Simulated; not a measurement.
# K₂ZnI₄: crystal structure

K₂ZnI₄, monoclinic, space group P2₁/m (No. 11); a = 7.853 Å, b = 8.170 Å, c = 9.647 Å and β = 108.1°. The picture shows the structure after relaxing cell and atoms with r²SCAN.

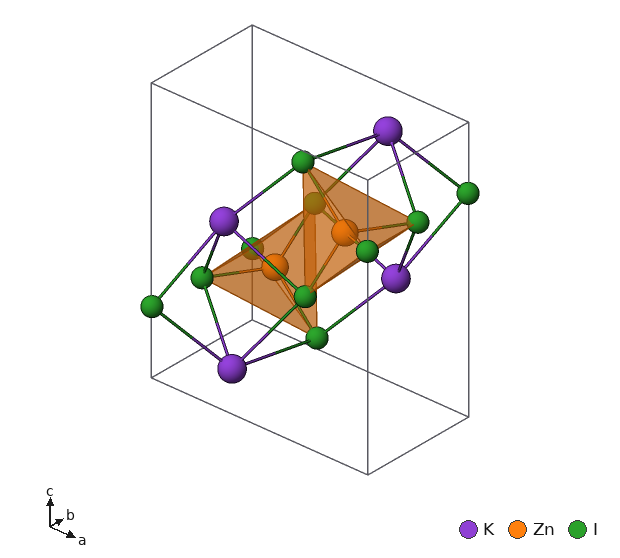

The Zn atoms sit inside the shaded polyhedra. The frame is the conventional cell. Atoms beyond the cell are drawn where they complete the neighbours of those inside.

Of the 4 K atoms in the cell, 2 have six I neighbours, 3.51–3.64 Å away, at the corners of a trigonal prism. The other 2 have eight I neighbours, six at 3.59–3.66 Å and two at 4.26 Å. Around each Zn lie four I, at the corners of a tetrahedron, 2.61–2.63 Å away. No two ZnI₄ tetrahedra have an atom in common. Taken together, the bonds run through the whole crystal in three dimensions.

With 2 formula units in a cell of 588.3 Å³ the density is 3.68 g/cm³. Whether K₂ZnI₄ takes this structure at room conditions isn't tested here.

The run (cell relaxation, r2SCAN, K2ZnI4, 14 atoms, k-mesh 4×4×3, cutoff 500 eV) took 3.2 min on 4 threads of Intel Xeon Platinum 8375C at 2.90GHz (Ice Lake), shared host.
